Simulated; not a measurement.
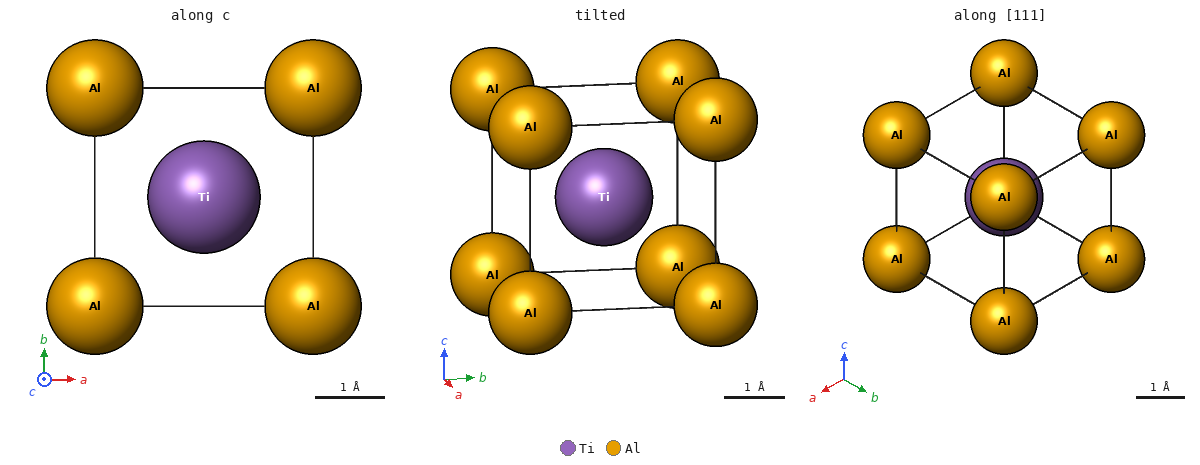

Spheres-only drawing of the structure, looking along the c axis, slightly off an axis and along [111]. One conventional unit cell is outlined, and atoms on its boundary appear in each equivalent place.

The stoichiometry is TiAl. It belongs to space group Pm-3m (No. 221) and has a primitive cubic lattice. The prototype is caesium chloride (CsCl, B2) type. Cell content: 1 Ti, 1 Al, that is 1 formula unit. Ti sits among eight Al in a cubic arrangement at about 2.8 Å. The neighbours of Al are eight Ti in a cubic arrangement at about 2.8 Å. Not all metal-metal contacts are counted.

The structure comes from a measured structure from the Crystallography Open Database. Earlier steps of the study may have refined or changed the cell and positions. The program was used for an electronic-structure calculation on it.

Run time: the PBE single point behind this (8 atoms in its input) took 9.2 s on 2 threads of Arm Neoverse V1, with a peak memory of 0.49 GiB. The host was shared, so the time is rough. The program was a development build.
